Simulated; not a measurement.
# The false plateau in GW convergence: GaSb (F-43m), part 2 of 2

Can the band sum of G0W0 be converged at a fixed screening cutoff? A test on GaSb (F-43m).

G0W0 on r2SCAN, plane waves, PAW; PAW set soft_1. Known limits of the many-body steps: not at the basis limit; screening runs away on this mesh; no spin-orbit coupling; coarse k mesh.

So far. Step 7 (238 empty bands, screening to 150 eV): The G0W0 gap on the mesh is 0.869 eV.

The database entry behind the starting cell differs from later determinations by our own check (about 0.4 % long), so it need not match the best structure at ambient conditions.

## 8. 424 empty bands, screening to 220 eV

File input.yaml:

```yaml
crystal:
  lattice:
    - [0.0, 3.059, 3.059]
    - [3.059, 0.0, 3.059]
    - [3.059, 3.059, 0.0]
  atoms:
    - { symbol: Ga, position: [0.0, 0.0, 0.0] }
    - { symbol: Sb, position: [0.25, 0.25, 0.25] }
kpoints:
  mp_grid: { grid: [4, 4, 4] }
hamiltonian:
  xc: r2scan
  pseudopotentials: { kind: paw, paw: { folder: soft_1 } }
scf:
  occupations: { method: fixed }
gw:
  n_empty_bands: 424
  ecut_chi: 220
  qp_bands: [v2, c2]
  qp_kpoints: band_edges
  screening: { model: contour_deformation }
```

Command:

```
$ dft run input.yaml --threads 3 --pin off --max-ram 92160MiB --backend cuda --events-out ev --progress --plain --runs-dir out --devices 1 --max-vram 13GiB
```

Numbers of over 12 decimals in the logs are rounded to 6 here.

The log of the run:

```text
GPUs: using 1 of 1 available (devices: 1).
[...]
GPU FFT provider: cuFFT
GPU libraries: cuBLAS 13.8.2, cuFFT 12.4.0, cuSOLVER 12.3.4
Crystal: 2 atoms, lattice volume = 57.249 Å³
Basis set: ecut = 500 eV, 1459 PW (Γ), exchange–correlation on 128×128×128 points (64 copies of the dense FFT grid, shifted against one another)
Bands: 18, of which v1, the nominal top of the filled ones, is band 14 counted from 1 (13 counted from 0)
[...]
1    16     11.5589    -7.6051    -4.4149   -11.9069  0.7558    11.4461    11.4458  root
[...]
6    13      4.9676   -14.5840     1.7277   -12.4640  0.7321     4.5668     4.5753  root
     6    14      4.9676   -14.5840     1.7277   -12.4640  0.7321     4.5668     4.5753  root
     6    15      8.7857    -7.5301    -3.7555   -11.1084  0.7745     8.6094     8.6085  root
     6    16      9.1383    -6.3467    -3.8516    -9.9287  0.7788     8.8707     8.8688  root
[key lines of the parts left out:]
SCF converged after 7 iterations
Free energy (F): -10289.758762 eV
Fermi energy:    7.663936 eV
```

It took 19 s on 1 × NVIDIA H100 80GB HBM3 (shared by 6 runs) with 3 threads of AMD EPYC 7R13 (Zen 3), shared host; peak memory 1.5 GiB; 21 s of CPU time.

The G0W0 gap on the mesh is 0.752 eV.

## 9. 129 empty bands, screening to 300 eV

Changes to input.yaml since step 8:

```diff
@@ -16,4 +16,4 @@
 gw:
-  n_empty_bands: 424
-  ecut_chi: 220
+  n_empty_bands: 129
+  ecut_chi: 300
   qp_bands: [v2, c2]
```

The log of the run:

```text
GPUs: using 1 of 1 available (devices: 1).
[...]
GPU FFT provider: cuFFT
GPU libraries: cuBLAS 13.8.2, cuFFT 12.4.0, cuSOLVER 12.3.4
Crystal: 2 atoms, lattice volume = 57.249 Å³
Basis set: ecut = 500 eV, 1459 PW (Γ), exchange–correlation on 128×128×128 points (64 copies of the dense FFT grid, shifted against one another)
Bands: 18, of which v1, the nominal top of the filled ones, is band 14 counted from 1 (13 counted from 0)
[...]
1    16     11.5589    -7.6051    -4.2660   -11.9069  0.7560    11.5947    11.5946  root
[...]
6    13      4.9676   -14.5840     1.8612   -12.4640  0.7325     4.7058     4.7088  root
     6    14      4.9676   -14.5840     1.8612   -12.4640  0.7325     4.7058     4.7088  root
     6    15      8.7857    -7.5301    -3.6191   -11.1084  0.7744     8.7450     8.7449  root
     6    16      9.1383    -6.3467    -3.7319    -9.9287  0.7788     8.9890     8.9884  root
[key lines of the parts left out:]
SCF converged after 7 iterations
Free energy (F): -10289.758762 eV
Fermi energy:    7.663936 eV
```

It took 16 s on 1 × NVIDIA H100 80GB HBM3 (shared by 6 runs) with 3 threads; peak memory 1.8 GiB; 11 s of CPU time.

The G0W0 gap on the mesh is 0.920 eV.

## 10. 675 empty bands, screening to 300 eV

Changes to input.yaml since step 9:

```diff
@@ -16,3 +16,3 @@
 gw:
-  n_empty_bands: 129
+  n_empty_bands: 675
   ecut_chi: 300
```

The log of the run:

```text
GPUs: using 1 of 1 available (devices: 1).
[...]
GPU FFT provider: cuFFT
GPU libraries: cuBLAS 13.8.2, cuFFT 12.4.0, cuSOLVER 12.3.4
Crystal: 2 atoms, lattice volume = 57.249 Å³
Basis set: ecut = 500 eV, 1459 PW (Γ), exchange–correlation on 128×128×128 points (64 copies of the dense FFT grid, shifted against one another)
Bands: 18, of which v1, the nominal top of the filled ones, is band 14 counted from 1 (13 counted from 0)
[...]
1    16     11.5589    -7.6051    -4.4377   -11.9069  0.7556    11.4235    11.4230  root
[...]
6    13      4.9676   -14.5840     1.7078   -12.4640  0.7321     4.5454     4.5553  root
     6    14      4.9676   -14.5840     1.7078   -12.4640  0.7321     4.5454     4.5553  root
     6    15      8.7857    -7.5301    -3.7922   -11.1084  0.7743     8.5730     8.5718  root
     6    16      9.1383    -6.3467    -3.8704    -9.9287  0.7788     8.8521     8.8499  root
[key lines of the parts left out:]
SCF converged after 7 iterations
Free energy (F): -10289.758762 eV
Fermi energy:    7.663936 eV
```

Wall time 27 s (1 × NVIDIA H100 80GB HBM3 (shared by 6 runs) with 3 threads); peak memory 2 GiB; 34 s of CPU time.

The G0W0 gap on the mesh is 0.669 eV.

## 11. The grid

Start r2SCAN, 4×4×4 mesh. Times are wall times on 1 × NVIDIA H100 80GB HBM3 (shared by 6 runs) with 3 threads of AMD EPYC 7R13 (Zen 3), shared host, good to a factor of about two.

| cutoff (eV) | plane waves at q = 0 | bands summed | gap (eV) | Σc valence (eV) | Σc conduction (eV) | time |
| --- | --- | --- | --- | --- | --- | --- |
| 50 | 59 | 59 | 0.972 | 1.39 | -3.37 | 12 s |
| 50 | 59 | 252 | 0.959 | 1.16 | -3.62 | 17 s |
| 100 | 137 | 143 | 0.939 | 1.02 | -3.98 | 15 s |
| 100 | 137 | 689 | 0.819 | 0.91 | -4.21 | 27 s |
| 150 | 259 | 59 | 0.999 | 1.34 | -3.40 | 14 s |
| 150 | 259 | 252 | 0.869 | 0.90 | -4.17 | 20 s |
| 220 | 411 | 438 | 0.752 | 0.84 | -4.35 | 19 s |
| 300 | 645 | 143 | 0.920 | 1.01 | -4.01 | 16 s |
| 300 | 645 | 689 | 0.669 | 0.81 | -4.45 | 27 s |

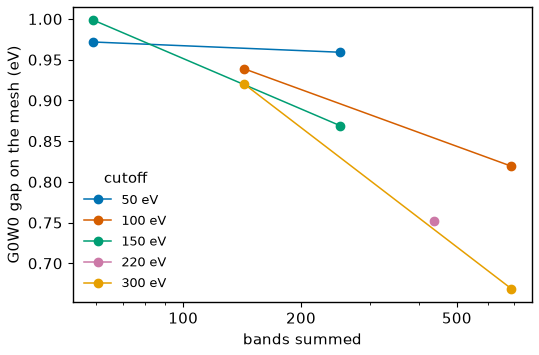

The gap against bands, one line for each screening cutoff.

## 12. Results

```yaml
59_bands_50_ev: 0.972 eV
252_bands_50_ev: 0.959 eV
143_bands_100_ev: 0.939 eV
689_bands_100_ev: 0.819 eV
59_bands_150_ev: 0.999 eV
252_bands_150_ev: 0.869 eV
438_bands_220_ev: 0.752 eV
143_bands_300_ev: 0.920 eV
689_bands_300_ev: 0.669 eV
estimated_limit_along_the_diagonal: 0.52 eV
mesh_and_start: 4×4×4, r2SCAN
```

At 50 eV, going from 59 to 252 bands moves the gap by −0.01 eV. At 100 eV, going from 143 to 689 bands moves the gap by −0.12 eV. At 150 eV, going from 59 to 252 bands moves the gap by −0.13 eV. At 300 eV, going from 143 to 689 bands moves the gap by −0.25 eV. At 59 bands, raising the cutoff from 50 to 150 eV moves it by +0.03 eV. At 252 bands, raising the cutoff from 50 to 150 eV moves it by −0.09 eV. At 143 bands, raising the cutoff from 100 to 300 eV moves it by −0.02 eV. At 689 bands, raising the cutoff from 100 to 300 eV moves it by −0.15 eV. Along the diagonal, where both rise together, the two highest rungs point to 0.52 eV. Gaps are over the mesh's points; an edge off the mesh would be missed. A low cutoff hides what high bands add, so a band series at one cutoff can look settled before the gap is. The 4×4×4 mesh is coarse for this cell (its supercell is 17 Å along the shortest edge). The RPA ε∞ on it, from the r2SCAN start, is 154.38; such meshes misread the long-range screening, most where the gap is narrow. On this mesh the RPA ε∞ passes 90, more than nearly any semiconductor shows; a coarse mesh does this where one point with a narrow direct gap carries much weight. The screening is then too strong, and the G0W0 gap should not be taken as the material's. The many-body steps are scalar-relativistic: spin-orbit coupling is not in them.

[Paths, hosts, dates, memory and timing lines, banners, echoed tables and standing remarks are left out of the program output.]

[Logs are printed without paths, hosts, clocks, repeated set-up lines and the standing remarks that a program may print on its own settings, such as how far it seeks lower states.]

[Runs of the session that timed out or met a known fault of the program may be left out.]

[Cells called generated may have been cut or substituted from an entry of the Crystallography Open Database or the Materials Project.]

[Hosts, paths, dates, database ids (printed as entryN), source tags and the programs' standing remarks are cut or masked in the printed files.]
